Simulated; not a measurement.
# Ga2AsP: single-point calculation

System: Ga2AsP (4 atoms in the cell).
Method: DFT, PBEsol, plane waves, PAW, no spin polarisation.

The structure derives from a Materials Project entry. Figures and captions count atoms from 1; the log counts them from 0 in places.

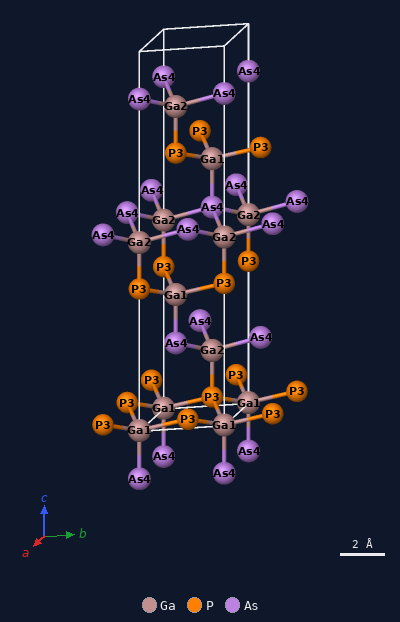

*The structure (ball-and-stick view of the cell 3 times as large as that of the calculation, set on its symmetry axes, seen slightly off an axis; bonded neighbours outside the cell are drawn too; atoms are numbered from 1 in the order of the input).*

Near neighbours in the crystal (not all of them lie inside the picture): Ga has 1 As at 2.32 Å and 3 P at 2.44 Å; Ga has 3 As at 2.47 Å and 1 P at 2.23 Å; P has 4 Ga at 2.23 to 2.44 Å; As has 4 Ga at 2.32 to 2.47 Å.

Key numbers

```json
{"quantity": "outcome", "value": "converged"}
{"quantity": "space group (tolerance 0.01 Å)", "value": "R3m (160)"}
{"quantity": "electrons treated", "value": "46"}
{"quantity": "free energy", "value": "−13040.6574 eV"}
{"quantity": "Fermi energy", "value": "7.825 eV"}
{"quantity": "gap on the k-point mesh", "value": "0.54 eV"}
{"quantity": "pressure", "value": "0.56 GPa"}
{"quantity": "largest force (length of the vector)", "value": "1.029 eV/Å"}
{"quantity": "hardware", "value": "1 thread of Intel Xeon @ 2.50GHz (Skylake/Cascade Lake), 189 GiB of memory available, shared host"}
{"quantity": "wall time", "value": "98 s"}
{"quantity": "peak memory", "value": "0.63 GiB"}
```

Notes

Settings chosen away from the usual ones: scf.convergence.dr2_threshold set to 1e-11; hamiltonian.xc set to pbesol (from pbe); basis.ecutwfc removed.

Input
```yaml
crystal:
  lattice:
    - [2.0204935375, 1.1665324878, 6.0702771033]
    - [-2.0204935375, 1.1665324878, 6.0702771033]
    - [0.0, -2.3330649756, 6.0702771033]
  atoms:
    - { symbol: Ga, position: [0.9975557, 0.9975557, 0.9975557] }
    - { symbol: Ga, position: [0.50249104, 0.50249104, 0.50249104] }
    - { symbol: P, position: [0.62501978, 0.62501978, 0.62501978] }
    - { symbol: As, position: [0.12493347, 0.12493347, 0.12493347] }
kpoints:
  mp_grid: { grid: [12, 12, 12] }
hamiltonian:
  xc: pbesol
scf:
  occupations: { method: gaussian, width: 0.05 }
  convergence: { dr2_threshold: 1.0e-11 }
output:
  forces: true
  eigenvalues: true
  stress: true
```

Launch command:
```bash
dft run input.yaml --threads 1 --pin off --max-ram 2560MiB --backend cpu --events-out ev --progress --plain --runs-dir out
```

Output
```
basis.fft_grid_basis auto: the FFT boxes are laid along the combinations [[1, 0, -1], [0, 1, -1], [0, 0, 1]] of the cell's own vectors, 4.041, 4.041 and 6.503 Å long. The dense box has 30×30×45 points. Along the cell's own vectors, as sized, it would have 45×45×45, 2.25 times as many. Of the 6 symmetry operations that the crystal satisfies within crystal.symmetry.tolerance (time reversal apart; of a slab, those that keep its plane) the dense box along the cell's own vectors carries 6, and the one as laid loses 4 of those. basis.fft_grid_basis: typed keeps the cell's own vectors: state it where this run's energies or levels are differenced outside the engine with another run's, or held beside a run that keeps those vectors.
Engine: dft, x86_64-unknown-linux-gnu
Pseudopotentials: kind: paw
Pseudopotential: Ga, paw, valence charge 13, recommended cutoff 420 eV (normal), Ga.paw
Pseudopotential: P, paw, valence charge 5, recommended cutoff 420 eV (normal), P.paw
Pseudopotential: As, paw, valence charge 15, recommended cutoff 420 eV (normal), As.paw
Functional definition: PBEsol
  exchange = pbesol_x
  correlation = pbesol_c
Crystal: 4 atoms, lattice volume = 85.845 Å³
Basis set: ecut = 420 eV, 1677 PW (Γ), FFT grids on a1−a3, a2−a3, a3, exchange–correlation on 60×60×90 points (8 copies of the dense FFT grid, shifted against one another)
Bands: 28, of which v1, the nominal top of the filled ones, is band 23 counted from 1 (22 counted from 0)
Symmetry: 6 space group operations
Space group: R3m (ITA 160), of the structure as read, at distance tolerance 4.4e-5 Å
k-points: 189 of 1728 (time reversal used)
Non-local potential: Ga, projectors of the file, l = 0: 2, l = 1: 2, l = 2: 3, l = 3: 1
Non-local potential: P, projectors of the file, l = 0: 2, l = 1: 2, l = 2: 2
Non-local potential: As, projectors of the file, l = 0: 2, l = 1: 2, l = 2: 3, l = 3: 1
PAW form: soft (Blöchl's): semilocal exchange-correlation on the pseudo side does not see the compensation charge
PAW frozen core: Ga, regenerated for the run's functional, and the local potential with it (the file was generated under x = pbe(κ = 0.804, μ = 0.2195149727645171), c = pbe(β = 0.06672455060314922))
PAW frozen core: P, regenerated for the run's functional, and the local potential with it (the file was generated under x = pbe(κ = 0.804, μ = 0.2195149727645171), c = pbe(β = 0.06672455060314922))
PAW frozen core: As, regenerated for the run's functional, and the local potential with it (the file was generated under x = pbe(κ = 0.804, μ = 0.2195149727645171), c = pbe(β = 0.06672455060314922))
PAW one-centre angular grid: Ga, 590 points (default); XC on 64 Gauss nodes
PAW one-centre angular grid: P, 110 points (default); XC on 64 Gauss nodes
PAW one-centre angular grid: As, 590 points (default); XC on 64 Gauss nodes
Initial density: superposition of atomic densities (neutral atoms: chi_scale 0, normalization atom), corrected by the library's trained network
Initial wavefunctions: pseudopotential atomic-orbital guess
Functional: x = pbesol(κ = 0.804, μ = 0.12345679012345678), c = pbesol(β = 0.046)
SCF iter   1: F=—  HF=-13040.666524 eV  |F-HF|=—  |Δ(HF+E_count)|=         —  Δρ=3.80e-3  dr2=2.20e-2  ethr=1.77e-3  ⟨swp⟩=6.5  Hψ=23784  notcnv=0
preconditioner: auto → Resta (q_TF=auto, 2.459 Å⁻¹)  ε∞=3.9  [insulator: Δε(μ)=0.518 eV  Ē_g=14.187 eV  σ=0.050 eV  W_gap=1.00  n_scr=22 (ndim 8)  ℏωp=24.0 eV  f_vac=0.044  D(μ)=0.00/eV (n_scr^D=0)  ε∞_Penn≈3.9]
SCF iter   2: F=—  HF=-13040.658167 eV  |F-HF|=—  |Δ(HF+E_count)|=   8.36e-3  Δρ=1.90e-3  dr2=4.46e-3  ethr=4.78e-5  ⟨swp⟩=2.0  Hψ=8157  notcnv=0  defer=25
SCF iter   3: F=—  HF=-13040.657494 eV  |F-HF|=—  |Δ(HF+E_count)|=   6.73e-4  Δρ=6.88e-4  dr2=4.49e-4  ethr=9.69e-6  ⟨swp⟩=2.0  Hψ=8493  notcnv=0
automatic band count: iteration 3 solves 27 bands in place of 28: the levels show a gap, and the empty bands left out lie too high to hold charge; the band table lists the bands solved (type scf.n_extra_bands for more)
SCF iter   4: F=—  HF=-13040.657372 eV  |F-HF|=—  |Δ(HF+E_count)|=   1.23e-4  Δρ=3.03e-4  dr2=1.36e-4  ethr=9.75e-7  ⟨swp⟩=2.0  Hψ=8505  notcnv=0
SCF iter   5: F=—  HF=-13040.657386 eV  |F-HF|=—  |Δ(HF+E_count)|=   1.39e-5  Δρ=1.04e-4  dr2=1.46e-5  ethr=2.96e-7  ⟨swp⟩=2.0  Hψ=8508  notcnv=0
SCF iter   6: F=—  HF=-13040.657400 eV  |F-HF|=—  |Δ(HF+E_count)|=   1.40e-5  Δρ=2.29e-5  dr2=5.10e-7  ethr=3.18e-8  ⟨swp⟩=2.1  Hψ=8282  notcnv=0
SCF iter   7: F=—  HF=-13040.657398 eV  |F-HF|=—  |Δ(HF+E_count)|=   1.09e-6  Δρ=8.17e-6  dr2=4.94e-8  ethr=1.11e-9  ⟨swp⟩=2.1  Hψ=9512  notcnv=0
SCF iter   8: F=—  HF=-13040.657398 eV  |F-HF|=—  |Δ(HF+E_count)|=  1.82e-11  Δρ=2.87e-6  dr2=4.44e-9  ethr=1.07e-10  ⟨swp⟩=2.1  Hψ=9550  notcnv=0
SCF iter   9: F=—  HF=-13040.657398 eV  |F-HF|=—  |Δ(HF+E_count)|=   5.36e-9  Δρ=1.27e-6  dr2=1.16e-9  ethr=9.64e-12  ⟨swp⟩=2.0  Hψ=8664  notcnv=0
SCF iter  10: F=—  HF=-13040.657398 eV  |F-HF|=—  |Δ(HF+E_count)|=  1.35e-10  Δρ=3.37e-7  dr2=1.27e-10  ethr=2.51e-12  ⟨swp⟩=2.0  Hψ=9518  notcnv=0
SCF iter  11: F=—  HF=-13040.657398 eV  |F-HF|=—  |Δ(HF+E_count)|=  1.20e-10  Δρ=1.24e-7  dr2=1.73e-11  ethr=1.00e-12  ⟨swp⟩=2.1  Hψ=5820  notcnv=0
SCF iter  12: F=-13040.657398 eV  HF=-13040.657398 eV  |F-HF|=0.00e0  |Δ(HF+E_count)|=  1.82e-11  Δρ=2.74e-8  dr2=1.15e-12  ethr=1.00e-12  ⟨swp⟩=6.8  Hψ=24711  notcnv=0
SCF 1 converged in 12 iterations: F = -13040.657398 eV  dr2 = 1.15e-12
  greatest PAW one-centre occupation: 0.999 electrons in one spin orbital (limit 2), on the As atom at site 3 (counted from 0), in its partial waves of l = 2
```

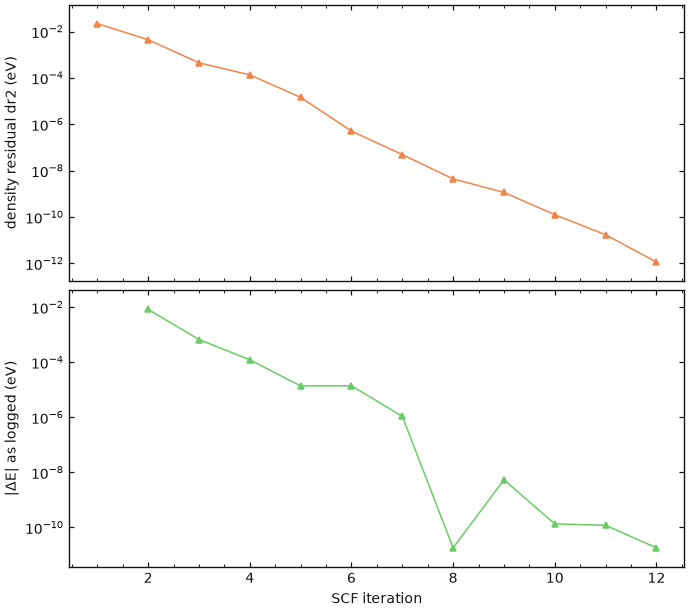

*Convergence of the self-consistent field: density residual dr2 and size of the energy change against the SCF iteration.*

The residual falls at every step.

```
SCF converged after 12 iterations
Free energy (F): -13040.657398 eV
Harris-Foulkes:  -13040.657398 eV  (|F-HF|=0.00e0)
Internal energy: -13040.657398 eV  (E = F + TS)
E sigma→0 (E₀):  -13040.657398 eV
Fermi energy:    7.824999 eV
--- Per-component energies (eV) ---
  E_band       = -380.359112
  E_kinetic    = 405.614119
  E_local      = -6374.866940  (includes V_loc(G=0)·N_el)
  E_nonlocal   = 217.684382
  E_hartree    = 3113.386735
  E_xc         = -276.959224
  E_vxc        = -256.486191  (∫ρ·V_xc dr)
  E_paw        = -6246.176390  (= ΣΔE_a)
  E_vpaw       = -599.077678  (= ΣTr[D̂ρ^β])
  E_aug_tail   = -0.000238  (compensation charges beyond the density's cutoff)
  E_ewald      = -3882.078322
  E_core_change = 2.738480  (= ΣΔE_core)
  E_smearing   = -0.000000  (= −TS)
  E_closure    = -0.000000  (closes the sum)
  Σ components = -13040.657398   (vs F -13040.657398, Δ=0.00e0)
--- Forces (eV/Å), atoms counted from 1 ---
  atom   1  Ga     0.00000000    -0.00000000    -0.90233335
  atom   2  Ga     0.00000000    -0.00000000    -1.02887876
  atom   3  P     -0.00000000    -0.00000000     0.99991594
  atom   4  As     0.00000000    -0.00000000     0.93129613
  max |Σ_I F_I| component: 3.08e-8 eV/Å
--- Stress (GPa, compression-positive) ---
       -4.538283       0.000000       0.000000
        0.000000      -4.538283      -0.000000
        0.000000      -0.000000      10.754884
  P = ⅓ Tr σ = 0.5594 GPa (5.594 kbar)
--- Band table (eV; the first three rows and the last of 189) ---
  k-point 0: bands = ["-27.4605", "-27.4553", "-27.4553", "-27.4460", "-27.4460", "-7.3219", "-7.2079", "-7.2079", "-7.1751", "-7.1524", "-7.1524", "-7.0742", "-7.0742", "-7.0171", "-7.0171", "-5.1212", "-2.7332", "0.7375", "5.9654", "5.9654", "7.5144", "7.5144", "7.5543", "8.0957", "8.4667", "10.8652", "10.8652"]
  k-point 1: bands = ["-27.4604", "-27.4553", "-27.4552", "-27.4461", "-27.4460", "-7.3208", "-7.2144", "-7.2061", "-7.1709", "-7.1529", "-7.1517", "-7.0775", "-7.0729", "-7.0181", "-7.0171", "-5.0477", "-2.6969", "0.7821", "5.4088", "5.8860", "6.5715", "7.3059", "7.3762", "8.6437", "9.3005", "10.9662", "11.1515"]
  k-point 2: bands = ["-27.4603", "-27.4553", "-27.4551", "-27.4461", "-27.4460", "-7.3177", "-7.2288", "-7.2013", "-7.1630", "-7.1539", "-7.1496", "-7.0856", "-7.0694", "-7.0210", "-7.0171", "-4.8320", "-2.5997", "0.8950", "4.4838", "5.3276", "5.6915", "6.8452", "6.8741", "9.3805", "10.0793", "11.3281", "11.7109"]
  k-point 188: bands = ["-27.4605", "-27.4553", "-27.4553", "-27.4460", "-27.4460", "-7.3068", "-7.2044", "-7.2044", "-7.1964", "-7.1483", "-7.1483", "-7.0806", "-7.0806", "-7.0186", "-7.0186", "-4.4103", "-4.0913", "3.5451", "3.8488", "6.3126", "6.3126", "6.8231", "6.8231", "8.5727", "8.9798", "11.7937", "11.7937"]
```

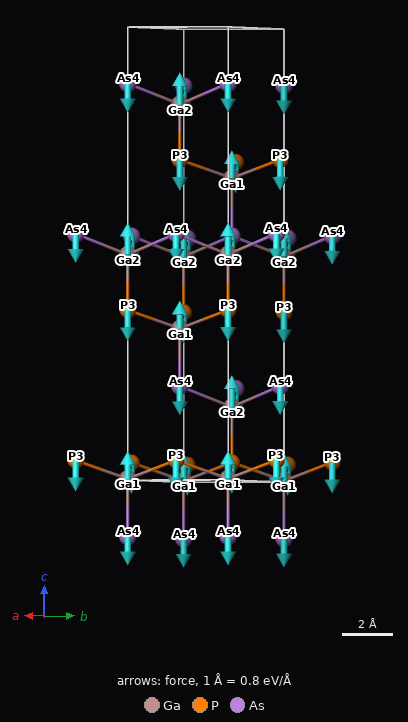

*Forces on the atoms as teal arrows (ball-and-stick view of the cell 3 times as large as that of the calculation, set on its symmetry axes, seen at an oblique angle; bonded neighbours outside the cell are drawn too; atoms are numbered from 1 in the order of the input).*

The largest act on Ga2 (1.03 eV/Å); P3 (1.00 eV/Å); As4 (0.93 eV/Å); Ga1 (0.90 eV/Å). The geometry is not a stationary point of this energy.

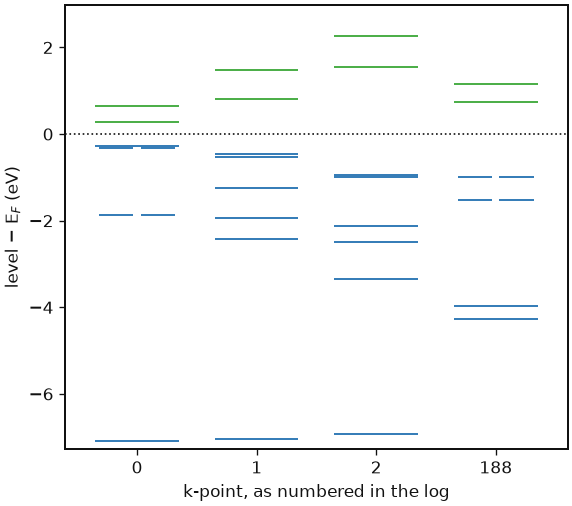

*Kohn–Sham levels near the Fermi level (dotted) at the few k-points that the log prints; levels within 0.02 eV of each other stand side by side.*

Among these points the highest filled and lowest empty levels are 0.54 eV apart, which is the gap on the mesh.
